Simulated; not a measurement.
## Geometry relaxation, with input and output: AlZnPS (part 1 of 2)

The run: geometry relaxation of AlZnPS (interface cell, 20 atoms in the cell). Method and program: DFT PBEsol, scalar-relativistic, plane waves, PAW, no spin polarisation.

The structure derives from an entry of the Crystallography Open Database. It belongs to a series of runs on one base structure; here: coherent stack.

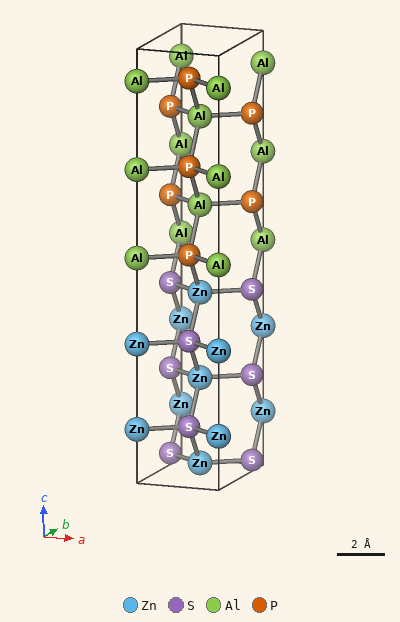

Fig. 1: The structure as given in the input (ball-and-stick view of the reduced cell, seen slightly off an axis). An atom can appear more than once, as a periodic image.

Input file
```yaml
crystal:
  lattice:
    - [3.7876303072, 0.0, 0.0]
    - [0.0, 5.3565181498, 0.0]
    - [18.9382649036, -26.7822022043, 19.2835658367]
  atoms:
    - { symbol: Zn, position: [0.3703551518, -0.3703578087, 0.0259288144] }
    - { symbol: S, position: [0.8703551518, 0.3796421913, 0.0259288144] }
    - { symbol: Zn, position: [0.3793083956, -0.3793211157, 0.1241375778] }
    - { symbol: S, position: [0.8793083956, 0.3706788843, 0.1241375778] }
    - { symbol: Zn, position: [0.3882616394, -0.3882844228, 0.2223463411] }
    - { symbol: S, position: [0.8882616394, 0.3617155772, 0.2223463411] }
    - { symbol: Zn, position: [0.3972148833, -0.3972477298, 0.3205551044] }
    - { symbol: S, position: [0.8972148833, 0.3527522702, 0.3205551044] }
    - { symbol: Zn, position: [0.4061681271, -0.4062110368, 0.4187638678] }
    - { symbol: S, position: [0.9061681271, 0.3437889632, 0.4187638678] }
    - { symbol: Al, position: [0.4061655529, -0.4031818452, 0.5187643227] }
    - { symbol: P, position: [0.9061707012, 0.3407597715, 0.5187634129] }
    - { symbol: Al, position: [0.3972123091, -0.3942185382, 0.6205555594] }
    - { symbol: P, position: [0.8972174574, 0.3497230786, 0.6205546495] }
    - { symbol: Al, position: [0.3882590653, -0.3852552312, 0.722346796] }
    - { symbol: P, position: [0.8882642136, 0.3586863856, 0.7223458862] }
    - { symbol: Al, position: [0.3793058214, -0.3762919241, 0.8241380327] }
    - { symbol: P, position: [0.8793109698, 0.3676496927, 0.8241371228] }
    - { symbol: Al, position: [0.3703525776, -0.3673286171, 0.9259292693] }
    - { symbol: P, position: [0.870357726, 0.3766129997, 0.9259283595] }
basis:
  ecutwfc: 420
kpoints:
  mp_grid: { grid: [7, 5, 2] }
hamiltonian:
  xc: pbesol
scf:
  occupations: { method: gaussian, width: 0.02 }
output:
  forces: true
  stress: true
  eigenvalues: true
  populations: true
relax:
  adjacent_minimum: "off"
  f_tol: 0.02
  max_steps: 70
  cell: { fix: [a, b, gamma], stress_tol: 0.15 }
```

Machine: 2 threads of Arm Neoverse V1, 24 GiB of memory available, shared host.

Launch command:
```bash
dft run input.yaml --threads 2 --pin off --max-ram 5120MiB --backend cpu --events-out ev --progress --plain --runs-dir out
```

Log
```
Warning: 1 symmetry operations that the atoms keep within the bar at which the run's group was sought (crystal.symmetry.tolerance 1.0e-5, or twice it) were not taken beside the 1 unitary ones that the detection took (of a slab, those that keep its plane). If the more symmetric cell is meant, write the vectors of crystal.lattice to more decimals, or, with the positions in fractional coordinates, give it by lengths and angles (which lays the cell in the standard orientation, to which the deck's other Cartesian keys then refer), with the lengths that are meant to be equal typed equal, the angles likewise, and each angle that the symmetry fixes typed at its exact value (of a frozen-density pass: in the run whose state it reads). The detection then takes those 1 too, where the atoms keep them as a group. The lattice (crystal.lattice as typed, or as saved on a frozen-density pass laid at its state's geometry) misses each of them by more than the tolerance, the farthest off changing a squared length by the fraction 1.2e-5. The run does not impose them: its cell is that one, or, where this deck is also told that its lattice was moved onto its group, that cell laid onto the operations that were taken. If the cell is strained on purpose, what lies past the tolerance is rightly left out.
Engine: dft, aarch64-unknown-linux-gnu
Pseudopotentials: kind: paw
Pseudopotential: Zn, paw, valence charge 12, recommended cutoff 420 eV (normal), Zn.paw
Pseudopotential: S, paw, valence charge 6, recommended cutoff 420 eV (normal), S.paw
Pseudopotential: Al, paw, valence charge 3, recommended cutoff 420 eV (normal), Al.paw
Pseudopotential: P, paw, valence charge 5, recommended cutoff 420 eV (normal), P.paw
Functional definition: PBEsol
  exchange = pbesol_x
  correlation = pbesol_c
Crystal: 20 atoms, lattice volume = 391.235 Å³
Basis set: ecut = 420 eV, 7613 PW (Γ), exchange–correlation on 54×72×512 points (8 copies of the dense FFT grid, shifted against one another)
Bands: 85, of which v1, the nominal top of the filled ones, is band 65 counted from 1 (64 counted from 0)
Symmetry: 1 space group operations
Space group: P1 (ITA 1), of the structure as read, at distance tolerance 7.3e-5 Å
k-points: 36 of 70 (time reversal used)
Non-local potential: Zn, projectors of the file, l = 0: 2, l = 1: 2, l = 2: 3, l = 3: 1
Non-local potential: S, projectors of the file, l = 0: 2, l = 1: 2, l = 2: 2
Non-local potential: Al, projectors of the file, l = 0: 2, l = 1: 2, l = 2: 1
Non-local potential: P, projectors of the file, l = 0: 2, l = 1: 2, l = 2: 2
PAW form: soft (Blöchl's): semilocal exchange-correlation on the pseudo side does not see the compensation charge
PAW frozen core: Zn, regenerated for the run's functional, and the local potential with it (the file was generated under x = pbe(κ = 0.804, μ = 0.2195149727645171), c = pbe(β = 0.06672455060314922))
PAW frozen core: S, regenerated for the run's functional, and the local potential with it (the file was generated under x = pbe(κ = 0.804, μ = 0.2195149727645171), c = pbe(β = 0.06672455060314922))
PAW frozen core: Al, regenerated for the run's functional, and the local potential with it (the file was generated under x = pbe(κ = 0.804, μ = 0.2195149727645171), c = pbe(β = 0.06672455060314922))
PAW frozen core: P, regenerated for the run's functional, and the local potential with it (the file was generated under x = pbe(κ = 0.804, μ = 0.2195149727645171), c = pbe(β = 0.06672455060314922))
PAW one-centre angular grid: Zn, 590 points (default); XC on 64 Gauss nodes
PAW one-centre angular grid: S, 110 points (default); XC on 64 Gauss nodes
PAW one-centre angular grid: Al, 110 points (default); XC on 64 Gauss nodes
PAW one-centre angular grid: P, 110 points (default); XC on 64 Gauss nodes
Initial density: superposition of atomic densities (neutral atoms: chi_scale 0, normalization atom), corrected by the library's trained network
Initial wavefunctions: pseudopotential atomic-orbital guess
Functional: x = pbesol(κ = 0.804, μ = 0.12345679012345678), c = pbesol(β = 0.046)
SCF iter   1: F=—  HF=-27165.782368 eV  |F-HF|=—  |Δ(HF+E_count)|=         —  Δρ=4.64e-3  dr2=1.28e-1  ethr=1.77e-3  ⟨swp⟩=9.1  Hψ=16469  notcnv=0  defer=179
preconditioner: auto → Resta (q_TF=auto, 2.271 Å⁻¹)  ε∞=5.7  [insulator: Δε(μ)=1.488 eV  Ē_g=9.874 eV  σ=0.020 eV  W_gap=1.00  n_scr=80 (ndim 8)  ℏωp=21.4 eV  f_vac=0.000  D(μ)=0.00/eV (n_scr^D=0)  ε∞_Penn≈5.7]
SCF iter   2: F=—  HF=-27165.751865 eV  |F-HF|=—  |Δ(HF+E_count)|=   3.05e-2  Δρ=1.86e-3  dr2=2.36e-2  ethr=9.82e-5  ⟨swp⟩=3.2  Hψ=6175  notcnv=0  defer=507
SCF iter   3: F=—  HF=-27165.747808 eV  |F-HF|=—  |Δ(HF+E_count)|=   4.06e-3  Δρ=1.29e-3  dr2=4.81e-3  ethr=1.82e-5  ⟨swp⟩=2.1  Hψ=5050  notcnv=0  defer=507
SCF iter   4: F=—  HF=-27165.746120 eV  |F-HF|=—  |Δ(HF+E_count)|=   1.69e-3  Δρ=3.85e-4  dr2=6.54e-4  ethr=3.70e-6  ⟨swp⟩=2.0  Hψ=4688  notcnv=0  defer=507
SCF iter   5: F=—  HF=-27165.746231 eV  |F-HF|=—  |Δ(HF+E_count)|=   1.11e-4  Δρ=1.24e-4  dr2=1.10e-4  ethr=5.03e-7  ⟨swp⟩=2.0  Hψ=4367  notcnv=0  defer=507
SCF iter   6: F=—  HF=-27165.746285 eV  |F-HF|=—  |Δ(HF+E_count)|=   5.44e-5  Δρ=5.21e-5  dr2=8.67e-6  ethr=8.46e-8  ⟨swp⟩=2.0  Hψ=4237  notcnv=0  defer=507
SCF iter   7: F=—  HF=-27165.746440 eV  |F-HF|=—  |Δ(HF+E_count)|=   1.54e-4  Δρ=5.66e-5  dr2=7.15e-6  ethr=6.67e-9  ⟨swp⟩=2.0  Hψ=4846  notcnv=0  defer=507
SCF iter   8: F=-27165.746436 eV  HF=-27165.746436 eV  |F-HF|=5.51e-8  |Δ(HF+E_count)|=   4.03e-6  Δρ=4.54e-6  dr2=5.24e-8  ethr=7.69e-11  ⟨swp⟩=15.1  Hψ=20955  notcnv=0
SCF 1 converged in 8 iterations: F = -27165.746436 eV  dr2 = 5.24e-8
  greatest PAW one-centre occupation: 0.983 electrons in one spin orbital (limit 2), on the Zn atom at site 6 (counted from 0), in its partial waves of l = 2
relax step   1: F+E_penalty+E_count = -27165.74643573 eV  Δ(F+E_penalty+E_count) = +0.000e0 eV  max|allowed force component| = 3.332e-1 eV/Å  Δτ_max = 0.0000 Å  P = +1.100 GPa  Ω = 391.235 Å³  fix = [a, b, gamma]  reactions: a +2.264, b +1.334 GPa; gamma -0.000 GPa/rad  (8 SCF iters, dr2 threshold 1.00e-7 eV, accepted)
Crystal: 20 atoms, lattice volume = 390.935 Å³
Basis set: ecut = 420 eV, 7609 PW (Γ), exchange–correlation on 54×72×512 points (8 copies of the dense FFT grid, shifted against one another)
Initial density: handed on by an earlier stage of this run
Initial wavefunctions: those handed on with the density
iter 1 solved again at ethr=7.19e-5 eV; its pass at ethr=3.10e-3 eV (dr2=9.35e-2 eV) is discarded
SCF iter   1: F=—  HF=-27165.840137 eV  |F-HF|=—  |Δ(HF+E_count)|=         —  Δρ=6.16e-3  dr2=9.48e-2  ethr=7.19e-5  ⟨swp⟩=6.6  Hψ=15814  notcnv=0  defer=4
preconditioner: auto → Resta (q_TF=auto, 2.271 Å⁻¹)  ε∞=5.7  [insulator: Δε(μ)=1.582 eV  Ē_g=9.868 eV  σ=0.020 eV  W_gap=1.00  n_scr=80 (ndim 8)  ℏωp=21.4 eV  f_vac=0.000  D(μ)=0.00/eV (n_scr^D=0)  ε∞_Penn≈5.7]
SCF iter   2: F=—  HF=-27165.823385 eV  |F-HF|=—  |Δ(HF+E_count)|=   1.68e-2  Δρ=3.32e-3  dr2=2.80e-2  ethr=7.19e-5  ⟨swp⟩=3.0  Hψ=4166  notcnv=0
SCF iter   3: F=—  HF=-27165.818012 eV  |F-HF|=—  |Δ(HF+E_count)|=   5.37e-3  Δρ=5.49e-4  dr2=8.00e-4  ethr=2.16e-5  ⟨swp⟩=4.6  Hψ=6146  notcnv=0
SCF iter   4: F=—  HF=-27165.818037 eV  |F-HF|=—  |Δ(HF+E_count)|=   2.47e-5  Δρ=4.09e-4  dr2=3.97e-4  ethr=6.15e-7  ⟨swp⟩=2.0  Hψ=5560  notcnv=0
SCF iter   5: F=—  HF=-27165.817854 eV  |F-HF|=—  |Δ(HF+E_count)|=   1.83e-4  Δρ=1.52e-4  dr2=6.33e-5  ethr=3.05e-7  ⟨swp⟩=2.0  Hψ=4461  notcnv=0
SCF iter   6: F=—  HF=-27165.817831 eV  |F-HF|=—  |Δ(HF+E_count)|=   2.31e-5  Δρ=3.82e-5  dr2=4.64e-6  ethr=4.87e-8  ⟨swp⟩=2.0  Hψ=4885  notcnv=0
SCF iter   7: F=-27165.817830 eV  HF=-27165.817830 eV  |F-HF|=4.89e-7  |Δ(HF+E_count)|=   7.46e-7  Δρ=1.10e-5  dr2=3.62e-7  ethr=1.54e-9  ⟨swp⟩=12.2  Hψ=17084  notcnv=0
SCF 2 converged in 7 iterations: F = -27165.817830 eV  dr2 = 3.62e-7
relax step   2: F+E_penalty+E_count = -27165.81782971 eV  Δ(F+E_penalty+E_count) = -7.139e-2 eV  max|allowed force component| = 1.536e-1 eV/Å  Δτ_max = 0.0881 Å  P = +1.162 GPa  Ω = 390.935 Å³  energy of the carried Pulay correction = +9.243e-5 eV  fix = [a, b, gamma]  reactions: a +2.232, b +1.425 GPa; gamma -0.000 GPa/rad  (7 SCF iters, dr2 threshold 2.00e-6 eV, accepted)
Crystal: 20 atoms, lattice volume = 390.619 Å³
iter 1 solved again at ethr=4.99e-6 eV; its pass at ethr=3.10e-3 eV (dr2=6.48e-3 eV) is discarded
SCF iter   1: F=—  HF=-27165.828512 eV  |F-HF|=—  |Δ(HF+E_count)|=         —  Δρ=1.48e-3  dr2=7.10e-3  ethr=4.99e-6  ⟨swp⟩=6.1  Hψ=13670  notcnv=0  defer=17
preconditioner: auto → Resta (q_TF=auto, 2.271 Å⁻¹)  ε∞=5.7  [insulator: Δε(μ)=1.585 eV  Ē_g=9.866 eV  σ=0.020 eV  W_gap=1.00  n_scr=80 (ndim 8)  ℏωp=21.4 eV  f_vac=0.000  D(μ)=0.00/eV (n_scr^D=0)  ε∞_Penn≈5.7]
SCF iter   2: F=—  HF=-27165.826934 eV  |F-HF|=—  |Δ(HF+E_count)|=   1.58e-3  Δρ=7.18e-4  dr2=1.20e-3  ethr=4.99e-6  ⟨swp⟩=3.7  Hψ=5204  notcnv=0
SCF iter   3: F=—  HF=-27165.826822 eV  |F-HF|=—  |Δ(HF+E_count)|=   1.12e-4  Δρ=1.44e-4  dr2=6.36e-5  ethr=9.24e-7  ⟨swp⟩=2.3  Hψ=5234  notcnv=0
SCF iter   4: F=—  HF=-27165.826829 eV  |F-HF|=—  |Δ(HF+E_count)|=   6.91e-6  Δρ=1.16e-4  dr2=3.38e-5  ethr=4.89e-8  ⟨swp⟩=2.0  Hψ=5306  notcnv=0
SCF iter   5: F=—  HF=-27165.826812 eV  |F-HF|=—  |Δ(HF+E_count)|=   1.72e-5  Δρ=1.99e-5  dr2=2.05e-6  ethr=2.60e-8  ⟨swp⟩=2.0  Hψ=5082  notcnv=0
SCF iter   6: F=-27165.826812 eV  HF=-27165.826812 eV  |F-HF|=2.96e-8  |Δ(HF+E_count)|=   4.74e-8  Δρ=5.80e-6  dr2=2.17e-7  ethr=1.13e-9  ⟨swp⟩=13.4  Hψ=17869  notcnv=0
SCF 3 converged in 6 iterations: F = -27165.826812 eV  dr2 = 2.17e-7
relax step   3: F+E_penalty+E_count = -27165.82681196 eV  Δ(F+E_penalty+E_count) = -8.982e-3 eV  max|allowed force component| = 6.110e-2 eV/Å  Δτ_max = 0.0295 Å  P = +1.256 GPa  Ω = 390.619 Å³  energy of the carried Pulay correction = +1.901e-4 eV  fix = [a, b, gamma]  reactions: a +2.175, b +1.509 GPa; gamma +0.000 GPa/rad  (6 SCF iters, dr2 threshold 1.47e-6 eV, accepted)
Crystal: 20 atoms, lattice volume = 390.900 Å³
iter 1 solved again at ethr=2.44e-7 eV; its pass at ethr=3.10e-3 eV (dr2=3.17e-4 eV) is discarded
SCF iter   1: F=—  HF=-27165.827437 eV  |F-HF|=—  |Δ(HF+E_count)|=         —  Δρ=3.49e-4  dr2=3.43e-4  ethr=2.44e-7  ⟨swp⟩=4.2  Hψ=14925  notcnv=0  defer=4
preconditioner: auto → Resta (q_TF=auto, 2.271 Å⁻¹)  ε∞=5.7  [insulator: Δε(μ)=1.582 eV  Ē_g=9.869 eV  σ=0.020 eV  W_gap=1.00  n_scr=80 (ndim 8)  ℏωp=21.4 eV  f_vac=0.000  D(μ)=0.00/eV (n_scr^D=0)  ε∞_Penn≈5.7]
SCF iter   2: F=—  HF=-27165.827366 eV  |F-HF|=—  |Δ(HF+E_count)|=   7.14e-5  Δρ=1.83e-4  dr2=9.19e-5  ethr=2.44e-7  ⟨swp⟩=1.2  Hψ=3383  notcnv=0
SCF iter   3: F=—  HF=-27165.827494 eV  |F-HF|=—  |Δ(HF+E_count)|=   1.28e-4  Δρ=3.67e-5  dr2=4.54e-6  ethr=7.07e-8  ⟨swp⟩=2.2  Hψ=4731  notcnv=0
SCF iter   4: F=—  HF=-27165.827494 eV  |F-HF|=—  |Δ(HF+E_count)|=   2.33e-7  Δρ=3.02e-5  dr2=2.37e-6  ethr=3.50e-9  ⟨swp⟩=2.0  Hψ=5097  notcnv=0
SCF iter   5: F=—  HF=-27165.827493 eV  |F-HF|=—  |Δ(HF+E_count)|=   1.07e-6  Δρ=9.80e-6  dr2=3.18e-7  ethr=1.83e-9  ⟨swp⟩=2.1  Hψ=4596  notcnv=0
SCF iter   6: F=-27165.827493 eV  HF=-27165.827493 eV  |F-HF|=1.75e-8  |Δ(HF+E_count)|=   8.37e-8  Δρ=2.46e-6  dr2=2.64e-8  ethr=1.79e-10  ⟨swp⟩=12.8  Hψ=16816  notcnv=0
SCF 4 converged in 6 iterations: F = -27165.827493 eV  dr2 = 2.64e-8
  greatest PAW one-centre occupation: 0.983 electrons in one spin orbital (limit 2), on the Zn atom at site 2 (counted from 0), in its partial waves of l = 2
relax step   4: F+E_penalty+E_count = -27165.82749261 eV  Δ(F+E_penalty+E_count) = -6.807e-4 eV  max|allowed force component| = 1.436e-2 eV/Å  Δτ_max = 0.0070 Å  P = +1.189 GPa  Ω = 390.900 Å³  energy of the carried Pulay correction = +1.032e-4 eV  fix = [a, b, gamma]  reactions: a +2.134, b +1.458 GPa; gamma +0.000 GPa/rad  (6 SCF iters, dr2 threshold 2.33e-7 eV, accepted)
Initial wavefunctions: pseudopotential atomic-orbital guess (no wavefunctions were taken with the density)
iter 1 solved again at ethr=9.20e-7 eV; its pass at ethr=3.10e-3 eV (dr2=1.20e-3 eV) is discarded
SCF iter   1: F=—  HF=-27165.827228 eV  |F-HF|=—  |Δ(HF+E_count)|=         —  Δρ=3.99e-6  dr2=5.57e-8  ethr=9.20e-7  ⟨swp⟩=6.3  Hψ=25178  notcnv=0
eigensolver tolerance schedule: the retry pair's looser diagonalisation over-reported the residual by 21465.70 of it (diagonalisation noise at an unbounded share of the residual, at the tolerance the schedule requests for it); recorded, not acted on — ethr = c·dr2/N_el stays at c = 1.0e-1
preconditioner: auto → Resta (q_TF=auto, 2.271 Å⁻¹)  ε∞=5.7  [insulator: Δε(μ)=1.583 eV  Ē_g=9.867 eV  σ=0.020 eV  W_gap=1.00  n_scr=80 (ndim 8)  ℏωp=21.4 eV  f_vac=0.000  D(μ)=0.00/eV (n_scr^D=0)  ε∞_Penn≈5.7]
SCF iter   2: F=—  HF=-27165.827374 eV  |F-HF|=—  |Δ(HF+E_count)|=   1.47e-4  Δρ=2.40e-6  dr2=1.87e-8  ethr=4.28e-11  ⟨swp⟩=3.9  Hψ=8272  notcnv=0
SCF iter   3: F=—  HF=-27165.827374 eV  |F-HF|=—  |Δ(HF+E_count)|=  2.76e-10  Δρ=1.43e-6  dr2=7.82e-9  ethr=1.44e-11  ⟨swp⟩=2.0  Hψ=3890  notcnv=0
SCF iter   4: F=—  HF=-27165.827374 eV  |F-HF|=—  |Δ(HF+E_count)|=   3.37e-9  Δρ=1.13e-6  dr2=3.65e-9  ethr=6.01e-12  ⟨swp⟩=2.0  Hψ=5400  notcnv=0
SCF iter   5: F=-27165.827374 eV  HF=-27165.827374 eV  |F-HF|=2.11e-10  |Δ(HF+E_count)|=   1.50e-9  Δρ=3.83e-7  dr2=5.43e-10  ethr=1.38e-12  ⟨swp⟩=8.1  Hψ=13679  notcnv=0
SCF 5 converged in 5 iterations: F = -27165.827374 eV  dr2 = 5.43e-10
relax step   5: F+E_penalty+E_count = -27165.82737434 eV  Δ(F+E_penalty+E_count) = +1.183e-4 eV  max|allowed force component| = 1.436e-2 eV/Å  Δτ_max = 0.0000 Å  P = +1.189 GPa  Ω = 390.900 Å³  fix = [a, b, gamma]  reactions: a +2.134, b +1.458 GPa; gamma -0.000 GPa/rad  stress off target by 2.51e-2 GPa on what of the cell is left free  SCF on the basis re-selected at this cell (its energy is not comparable with the rows above)  (5 SCF iters)
```

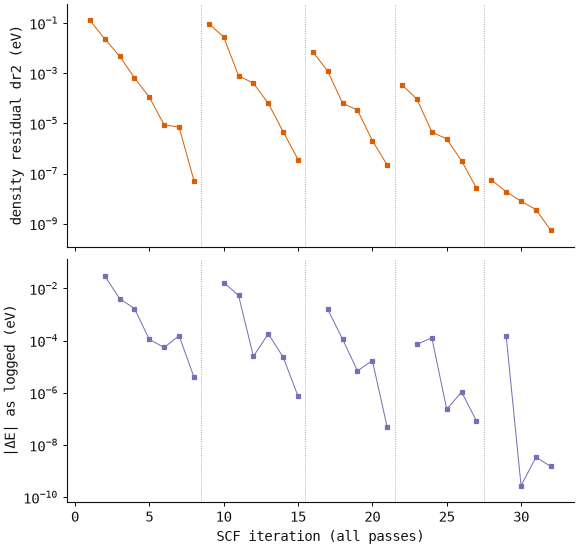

Fig. 2: Convergence of the self-consistent field: density residual dr2 and size of the energy change against the SCF iteration. The dotted lines part the SCF passes of the relaxation: geometry steps, rejected trials and re-solves on a re-selected basis. The 5 passes take 5 to 8 iterations each, 32 in all.

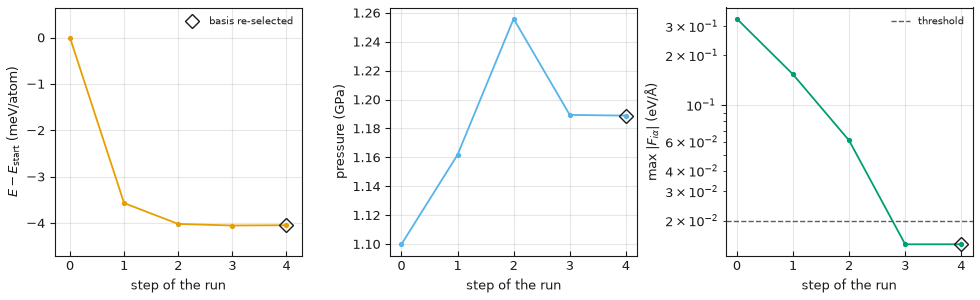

Fig. 3: Progress of the relaxation, step by step (the first geometry is step 0 here and step 1 in the log).

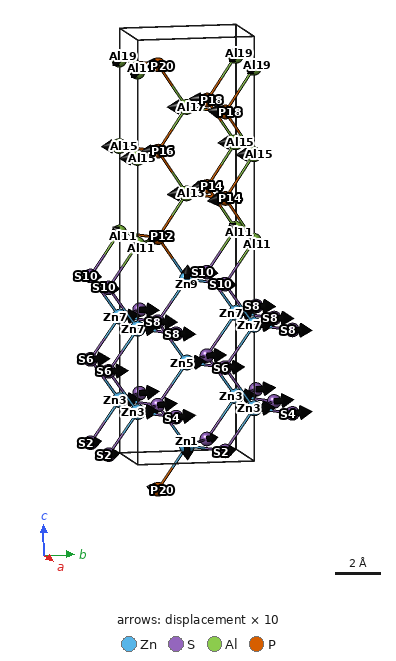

Fig. 4: The starting structure with the displacements as black arrows, magnified 10 times (ball-and-stick view of the reduced cell, with bonded neighbours outside it, seen slightly off an axis). The largest moves relative to the cell, 0.10 Å, are those of Zn3 and Zn7. By element the largest moves are Zn 0.10 Å, S 0.09 Å, Al 0.09 Å, P 0.09 Å. Cell: a stays at 3.788 Å, b stays at 5.357 Å, c 19.284 → 19.267 Å (−0.1 %). Volume −0.1 %. Distances before and after: Zn1–P20 2.339 → 2.305 Å, Zn1–S2 2.319 → 2.350 Å, S2–Zn3 2.319 → 2.341 Å, S10–Al11 2.339 → 2.319 Å. Among the angles that change: S2–Zn1–P20 109.1° → 112.3°, Zn1–S4–Zn5 109.5° → 112.2°, S2–Al19–P20 109.4° → 107.1°. After 3 geometry steps the energy has fallen by 4.1 meV per atom. The largest force component goes from 0.33 to 0.014 eV/Å. The pressure goes from 1.10 to 1.19 GPa. A last SCF at the same geometry on a re-selected plane-wave basis shifts the energy by +0.0 meV per atom. (Atoms are counted from 1 in the order of the input.)

```
basis re-selected at this cell: Δ(F+E_penalty+E_count) = +1.183e-4 eV, ΔP = -0.000 GPa vs the last step (what re-selecting the basis moved, of the pressure what is left beyond the Pulay correction that the steps carried, after the strain that the cell walked since its last selection, with what the two solves' SCF thresholds leave and, on support functions, any second-order correction that the steps lacked; it is no measure of the basis error at this ecutwfc). This SCF's stress stands 2.51e-2 GPa from its target on what of the cell is left free (relax.cell.stress_tol is 1.50e-1 GPa) and its largest allowed force component is 1.44e-2 eV/Å (relax.f_tol is 2.00e-2 eV/Å): within both
SCF converged after 5 iterations
Free energy (F): -27165.827374 eV
Harris-Foulkes:  -27165.827374 eV  (|F-HF|=2.11e-10)
Internal energy: -27165.827374 eV  (E = F + TS)
E sigma→0 (E₀):  -27165.827374 eV
Fermi energy:    6.758069 eV
--- Per-component energies (eV) ---
  E_band       = 30.412521
  E_kinetic    = 1665.245898
  E_local      = -20488.326847  (includes V_loc(G=0)·N_el)
  E_nonlocal   = 3442.815063
  E_hartree    = 9312.082222
  E_xc         = -1665.336028
  E_vxc        = -1154.243638  (∫ρ·V_xc dr)
  E_paw        = -16919.136810  (= ΣΔE_a)
  E_vpaw       = -2059.239955  (= ΣTr[D̂ρ^β])
  E_aug_tail   = -0.001804  (compensation charges beyond the density's cutoff)
  E_ewald      = -2517.791765
  E_core_change = 4.622697  (= ΣΔE_core)
  E_smearing   = -0.000000  (= −TS)
  E_closure    = 0.000000  (closes the sum)
  Σ components = -27165.827374   (vs F -27165.827374, Δ=0.00e0)
```

Time and hardware: the PBEsol cell relaxation behind this (20 atoms in its input) took 8.8 min of wall time on 2 threads of Arm Neoverse V1. The machine was shared, so the time is rough. The program was a development build.
